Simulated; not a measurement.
# SrHfO3 (P4mm): how G0W0 depends on its starting point

Aim: G0W0 for SrHfO3 (P4mm) on several starting functionals, at one mesh, band count and screening cutoff.

Main program and level: unnamed code; G0W0 on several functionals, plane waves, PAW.

### Step 1. The structure

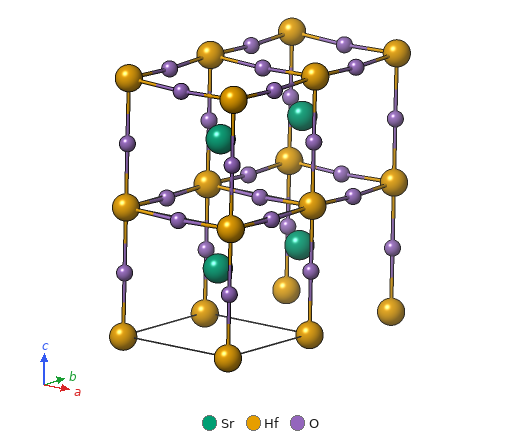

Start, viewed from a free direction; strontium teal, hafnium orange, oxygen purple. 1×2×2 cells are drawn. Some periodic images of atoms are drawn too.

Structure file:

```cif
data_structure
_symmetry_space_group_name_H-M 'P4mm'
_symmetry_Int_Tables_number 99
_cell_length_a 4.1381
_cell_length_b 4.1381
_cell_length_c 4.1467
_cell_angle_alpha 90.000
_cell_angle_beta 90.000
_cell_angle_gamma 90.000
_cell_volume 71.01
loop_
_atom_site_label
_atom_site_type_symbol
_atom_site_symmetry_multiplicity
_atom_site_Wyckoff_symbol
_atom_site_fract_x
_atom_site_fract_y
_atom_site_fract_z
_atom_site_occupancy
Sr1 Sr 1 b 0.50000 0.50000 0.51482 1
Hf1 Hf 1 a 0.00000 0.00000 0.99282 1
O1 O 2 c 0.50000 0.00000 0.97522 1
O2 O 1 a 0.00000 0.00000 0.48593 1
```

The cell and positions are those that the Materials Project relaxed with its own functionals (PBE, PBE+U or r2SCAN), kept fixed. Spin-orbit coupling is left out unless a step names it.

### Step 2. G0W0 on LDA

G0W0 replaces the xc potential by the self-energy, built once from these orbitals. Only a window of levels is corrected, while the sums run over the empty bands that the input names. This step takes PAW set soft_1 files.

This step: G0W0 on LDA, plane waves, PAW; PAW set soft_1.

input.yaml reads:

```yaml
crystal:
  lattice:
    - [4.138109, 0.0, 0.0]
    - [0.0, 4.138109, 0.0]
    - [0.0, 0.0, 4.146736]
  atoms:
    - { symbol: Sr, position: [0.5, 0.5, 0.514816] }
    - { symbol: Hf, position: [0.0, 0.0, 0.992819] }
    - { symbol: O, position: [0.5, 0.0, 0.975217] }
    - { symbol: O, position: [0.0, 0.5, 0.975217] }
    - { symbol: O, position: [0.0, 0.0, 0.485932] }
kpoints:
  mp_grid: { grid: [4, 4, 4] }
hamiltonian:
  xc: lda
  pseudopotentials: { kind: paw, paw: { folder: soft_1 }, xc_functional: pbe }
scf:
  occupations: { method: fixed }
gw:
  n_empty_bands: 261
  ecut_chi: 138
  qp_bands: [v2, c2]
  qp_kpoints: band_edges
  screening: { model: contour_deformation }
```

The run is started by

```sh
$ dft run input.yaml --threads 3 --pin off --max-ram 92160MiB --backend cuda --events-out ev --progress --plain --runs-dir out --devices 1 --max-vram 13GiB
```

Numbers of over 12 decimals in the logs are rounded to 6 here.

The program printed:

```text
GPUs: using 1 of 1 available (devices: 1).
Engine: dft, x86_64-unknown-linux-gnu
Pseudopotentials: kind: paw
Pseudopotential: Sr, paw, valence charge 10, recommended cutoff 420 eV (normal), soft_1/Sr.paw
Pseudopotential: Hf, paw, valence charge 26, recommended cutoff 420 eV (normal), soft_1/Hf.paw
Pseudopotential: O, paw, valence charge 6, recommended cutoff 420 eV (normal), soft_1/O.paw
Functional definition: SPW92
  exchange = slater_x
  correlation = pw_c
device memory: the entry about to start is reckoned to put 1.1 GiB on a device that reports 62.0 GiB free (of which the cap on the GPU budget leaves the run 13.0 GiB)
GPU FFT provider: cuFFT
GPU libraries: cuBLAS 13.8.2, cuFFT 12.4.0, cuSOLVER 12.3.4
Crystal: 5 atoms, lattice volume = 71.008 Å³
Basis set: ecut = 420 eV, 1357 PW (Γ)
Bands: 33, of which v1, the nominal top of the filled ones, is band 27 counted from 1 (26 counted from 0)
Symmetry: 8 space group operations
Space group: P4mm (ITA 99), of the structure as read, at distance tolerance 4.1e-5 Å
k-points: 18 of 64 (time reversal used)
Non-local potential: Sr, projectors of the file, l = 0: 3, l = 1: 2, l = 2: 2
Non-local potential: Hf, projectors of the file, l = 0: 3, l = 1: 2, l = 2: 2, l = 3: 3
Non-local potential: O, projectors of the file, l = 0: 2, l = 1: 2, l = 2: 1
PAW form: soft (Blöchl's): semilocal exchange-correlation on the pseudo side does not see the compensation charge
PAW frozen core: Sr, regenerated for the run's functional, and the local potential with it (the file was generated under x = pbe(κ = 0.804, μ = 0.219515), c = pbe(β = 0.066725))
PAW frozen core: Hf, regenerated for the run's functional, and the local potential with it (the file was generated under x = pbe(κ = 0.804, μ = 0.219515), c = pbe(β = 0.066725))
PAW frozen core: O, regenerated for the run's functional, and the local potential with it (the file was generated under x = pbe(κ = 0.804, μ = 0.219515), c = pbe(β = 0.066725))
PAW one-centre angular grid: Sr, 110 points (default); XC on 64 Gauss nodes
PAW one-centre angular grid: Hf, 590 points (default); XC on 64 Gauss nodes
PAW one-centre angular grid: O, 110 points (default); XC on 64 Gauss nodes
Initial density: superposition of atomic densities (chi_scale 0.1, normalization cell, long waves kept (reshape's long-wave potential 0.00 eV rms))
Initial wavefunctions: pseudopotential atomic-orbital guess
GPU buffer pool allocated for 27000 grid points (all kernels)
GPU transforms: local potential and band sums: pruned to the plane-wave sphere, on 27×27×27
Functional: x = slater, c = lda
SCF iter   1: F=—  HF=-20598.484771 eV  |F-HF|=—  |Δ(HF+E_count)|=         —  Δρ=9.27e-2  dr2=5.08e0  ethr=3.10e-3  ⟨swp⟩=5.2  Hψ=2218  notcnv=0  defer=58
preconditioner: auto → Resta (q_TF=auto, 2.607 Å⁻¹)  ε∞=4.6  [insulator: Δε(μ)=2.078 eV  Ē_g=15.341 eV  n_scr=18 (ndim 8)  ℏωp=29.2 eV  f_vac=0.000  ε∞_Penn≈4.6]
SCF iter   2: F=—  HF=-20597.308933 eV  |F-HF|=—  |Δ(HF+E_count)|=    1.18e0  Δρ=3.42e-2  dr2=7.38e-1  ethr=3.10e-3  ⟨swp⟩=3.1  Hψ=1340  notcnv=0  defer=58
SCF iter   3: F=—  HF=-20597.113379 eV  |F-HF|=—  |Δ(HF+E_count)|=   1.96e-1  Δρ=1.84e-2  dr2=2.16e-1  ethr=1.37e-3  ⟨swp⟩=2.0  Hψ=910  notcnv=0  defer=63
SCF iter   4: F=—  HF=-20597.067152 eV  |F-HF|=—  |Δ(HF+E_count)|=   4.62e-2  Δρ=5.97e-3  dr2=1.50e-2  ethr=4.00e-4  ⟨swp⟩=3.0  Hψ=1131  notcnv=0  defer=66
SCF iter   5: F=—  HF=-20597.070097 eV  |F-HF|=—  |Δ(HF+E_count)|=   2.94e-3  Δρ=2.16e-3  dr2=3.13e-3  ethr=2.78e-5  ⟨swp⟩=2.4  Hψ=1031  notcnv=0  defer=68
SCF iter   6: F=—  HF=-20597.068736 eV  |F-HF|=—  |Δ(HF+E_count)|=   1.36e-3  Δρ=4.46e-4  dr2=1.45e-4  ethr=5.80e-6  ⟨swp⟩=2.0  Hψ=1088  notcnv=0  defer=70
SCF iter   7: F=—  HF=-20597.068835 eV  |F-HF|=—  |Δ(HF+E_count)|=   9.89e-5  Δρ=1.66e-4  dr2=1.92e-5  ethr=2.68e-7  ⟨swp⟩=2.0  Hψ=1050  notcnv=0  defer=63
SCF iter   8: F=—  HF=-20597.068841 eV  |F-HF|=—  |Δ(HF+E_count)|=   5.20e-6  Δρ=6.45e-5  dr2=2.82e-6  ethr=3.56e-8  ⟨swp⟩=2.0  Hψ=1011  notcnv=0  defer=56
SCF iter   9: F=—  HF=-20597.068841 eV  |F-HF|=—  |Δ(HF+E_count)|=   1.56e-7  Δρ=5.98e-5  dr2=1.99e-6  ethr=5.22e-9  ⟨swp⟩=2.1  Hψ=953  notcnv=0  defer=56
SCF iter  10: F=-20597.068840 eV  HF=-20597.068840 eV  |F-HF|=1.19e-8  |Δ(HF+E_count)|=   4.17e-7  Δρ=9.01e-6  dr2=4.57e-8  ethr=1.85e-10  ⟨swp⟩=11.1  Hψ=2973  notcnv=0
SCF 1 converged in 10 iterations: F = -20597.068840 eV  dr2 = 4.57e-8
  greatest PAW one-centre occupation: 0.998 electrons in one spin orbital (limit 2), on the Hf atom at site 1 (counted from 0), in its partial waves of l = 3
device memory: the entry about to start is reckoned to put 1.7 GiB on a device that reports 67.5 GiB free (of which the cap on the GPU budget leaves the run 13.0 GiB)
NSCF: frozen V_eff on 18 k-points
the band table was solved once the SCF had ended and its energy, with any forces and stress, was formed, with the checks that follow a solve (2576 applications of the Hamiltonian). They found nothing against the state; the energy, forces and stress were not computed again (output.eigenvalues in the input reference)
device memory: the entry about to start is reckoned to put 4.8 GiB on a device that reports 70.4 GiB free (of which the cap on the GPU budget leaves the run 13.0 GiB)
NSCF: frozen V_eff on 18 k-points
G₀W₀ screening: q 1/18
[... further progress lines ...]
SCF converged after 10 iterations
Free energy (F): -20597.068840 eV
Harris-Foulkes:  -20597.068840 eV  (|F-HF|=1.19e-8)
Internal energy: -20597.068840 eV  (E = F + TS)
E sigma→0 (E₀):  -20597.068840 eV
Fermi energy:    9.740438 eV
--- Per-component energies (eV) ---
  E_band       = -186.862351
  E_kinetic    = 1140.042264
  E_local      = -9608.642906  (includes V_loc(G=0)·N_el)
  E_nonlocal   = 478.547985
  E_hartree    = 4368.875754
  E_xc         = -649.411920
  E_vxc        = -682.453011  (∫ρ·V_xc dr)
  E_paw        = -10506.151594  (= ΣΔE_a)
  E_vpaw       = -252.104448  (= ΣTr[D̂ρ^β])
  E_aug_tail   = 0.002435  (compensation charges beyond the density's cutoff)
  E_ewald      = -5823.372846
  E_core_change = 3.041987  (= ΣΔE_core)
  E_smearing   = -0.000000  (= −TS)
  E_closure    = -0.000000  (closes the sum)
  Σ components = -20597.068840   (vs F -20597.068840, Δ=0.00e0)
--- Band table (eV; the first three rows and the last of 18) ---
  k-point 0: bands = [... 23 lower, 8.7736, 9.4913, 9.4913, 9.5152, 13.3471, 13.4256, 13.4256, 14.0701, ... 2 higher]
  k-point 1: bands = [... 23 lower, 8.2629, 8.4143, 9.3743, 9.3743, 13.5792, 14.6691, 14.6691, 15.1727, ... 2 higher]
  k-point 2: bands = [... 23 lower, 7.7884, 8.1203, 9.3116, 9.3116, 13.8728, 16.0997, 16.1312, 16.1312, ... 2 higher]
  k-point 17: bands = [... 23 lower, 6.3032, 9.7142, 9.7404, 9.7404, 15.8641, 15.8641, 15.8807, 17.4398, ... 2 higher]
--- G₀W₀: contour deformation, 6 samples at zero and on the imaginary axis and 1 off it, 64 q-points, 261 empty bands' worth ---
  eigenvalues of the whole cell's RPA ε∞ on this k-mesh (on a slab, of 1 + 4πα/V) = 4.4121, 4.4128, 4.4128; static W/v taken at q = 0 is 0.226627
  bands read: the sum over 288 bands ends inside a degenerate multiplet in 2 slots, whose members it reads at an even weight; the widest, k=0: bands 288 to 289 (counted from 1) at 1/2 each
  gw.qp_kpoints: band_edges: 12 of 18 stored k-points solved, in 1 pass; an edge of the gap read off the rows below is read off those points alone
    valence top: of the k-points left out ik 7 came nearest to being solved in a further pass, in band 27 (counted from 1, as in the quasiparticle table): it holds the edge there only if its correction is more favourable than any solved in that band by at least 0.510 eV; those differ by 0.098 eV
    conduction bottom: of the k-points left out ik 4 came nearest to being solved in a further pass, in band 28 (counted from 1, as in the quasiparticle table): it holds the edge there only if its correction is more favourable than any solved in that band by at least 1.379 eV; those differ by 0.226 eV
    ik  band        ε_KS         Σx   Σc(E_QP)       V_xc       Z   E_QP_lin       E_QP  E_QP is
     0    26      9.4913   -27.6166     4.5167   -22.4735  0.7601     8.8601     8.8649  root
     0    27      9.5152   -27.7338     4.5452   -22.5597  0.7601     8.8815     8.8863  root
     0    28     13.3471    -9.7448    -4.5589   -15.5256  0.8238    14.5829    14.5689  root
     0    29     13.4256    -9.8660    -4.5355   -15.6226  0.8229    14.6607    14.6468  root
     1    26      9.3743   -27.5753     4.5436   -22.3920  0.7600     8.7295     8.7346  root
     1    27      9.3743   -27.5753     4.5436   -22.3920  0.7600     8.7295     8.7346  root
     1    28     13.5792   -10.0379    -4.6370   -15.9184  0.8214    14.8376    14.8226  root
     1    29     14.6691   -11.3845    -4.5778   -17.2664  0.8066    15.9918    15.9732  root
     2    26      9.3116   -27.6042     4.5772   -22.3764  0.7599     8.6557     8.6610  root
     2    27      9.3116   -27.6042     4.5772   -22.3764  0.7599     8.6557     8.6610  root
     2    28     13.8728   -10.5462    -4.7501   -16.5697  0.8175    15.1628    15.1462  root
     2    29     16.0997    -8.4384    -4.4993   -14.2098  0.8145    17.3897    17.3718  root
     3    26      9.3513   -27.4699     4.5216   -22.3080  0.7600     8.7060     8.7111  root
     3    27      9.3852   -27.6174     4.5533   -22.4222  0.7601     8.7382     8.7432  root
     3    28     13.6402   -10.1406    -4.6096   -15.9920  0.8208    14.8969    14.8820  root
     3    29     14.5731   -10.9027    -4.5340   -16.7235  0.8097    15.8775    15.8599  root
     6    26      9.2817   -27.4866     4.5566   -22.2779  0.7598     8.6242     8.6296  root
     6    27      9.3147   -27.6257     4.5858   -22.3860  0.7599     8.6555     8.6609  root
     6    28     13.9365   -10.6527    -4.7316   -16.6575  0.8169    15.2263    15.2097  root
     6    29     15.7822   -10.2748    -4.6151   -16.2181  0.8032    17.1317    17.1103  root
     8    26      8.8293   -27.8100     4.7011   -22.3903  0.7621     8.1041     8.1108  root
     8    27      9.6827   -25.4361     4.3298   -20.5436  0.7514     9.1160     9.1201  root
     8    28     16.0446   -13.1571    -4.8863   -19.4914  0.7828    17.5226    17.4926  root
     8    29     16.0720   -13.1794    -4.8860   -19.5169  0.7826    17.5536    17.5235  root
[...]
16    26      9.1944   -24.8636     4.3334   -19.9032  0.7511     8.5620     8.5674  root
    16    27      9.6799   -25.4968     4.3371   -20.6008  0.7514     9.1171     9.1211  root
    16    28     16.1314   -10.6719    -4.7378   -16.7775  0.8008    17.5229    17.4992  root
    16    29     16.1314   -10.6719    -4.7378   -16.7775  0.8008    17.5229    17.4992  root
    17    26      9.7404   -25.5955     4.3439   -20.6954  0.7513     9.1804     9.1843  root
    17    27      9.7404   -25.5955     4.3439   -20.6954  0.7513     9.1804     9.1843  root
    17    28     15.8641    -7.5520    -4.6134   -13.4330  0.8275    17.1486    17.1318  root
    17    29     15.8641    -7.5520    -4.6134   -13.4330  0.8275    17.1486    17.1318  root
```

It took 22 s on 1 × NVIDIA H100 80GB HBM3 (shared by 6 runs) with 3 threads of AMD EPYC 7R13 (Zen 3), shared host; peak memory 1.4 GiB; 23 s of CPU time.

Numbers from this step:

```
bands summed                                 : 288
RPA ε∞ on this mesh (eigenvalues)            : 4.412, 4.413, 4.413
plane waves in the screening matrix          : 251
q-points in the mesh                         : 64
G0W0 gap on the mesh                         : 5.385 eV
k of the valence top                         : -0.5, -0.5, -0.5
k of the conduction bottom                   : 0, 0, 0
starting gap on the mesh                     : 3.607 eV
Z at the valence top                         : 0.7513
Z at the conduction bottom                   : 0.8238
least direct G0W0 gap on the computed points : 5.683 eV
```

The gap on the mesh goes from 3.61 eV to 5.38 eV, a correction of +1.78 eV. Between the two edge states, bare exchange in place of the xc potential would open the gap by 10.68 eV, and correlation takes back 8.90 eV.

(Part 1 of 2 ends here.)

[Paths, hosts, dates, memory and timing lines, banners, echoed tables and standing remarks are left out of the program output.]

[Logs are printed without paths, hosts, clocks, repeated set-up lines and the standing remarks that a program may print on its own settings, such as how far it seeks lower states.]

[Runs of the session that timed out or met a known fault of the program may be left out.]

[Cells called generated may have been cut or substituted from an entry of the Crystallography Open Database or the Materials Project.]

[Hosts, paths, dates, database ids (printed as entryN), source tags and the programs' standing remarks are cut or masked in the printed files.]
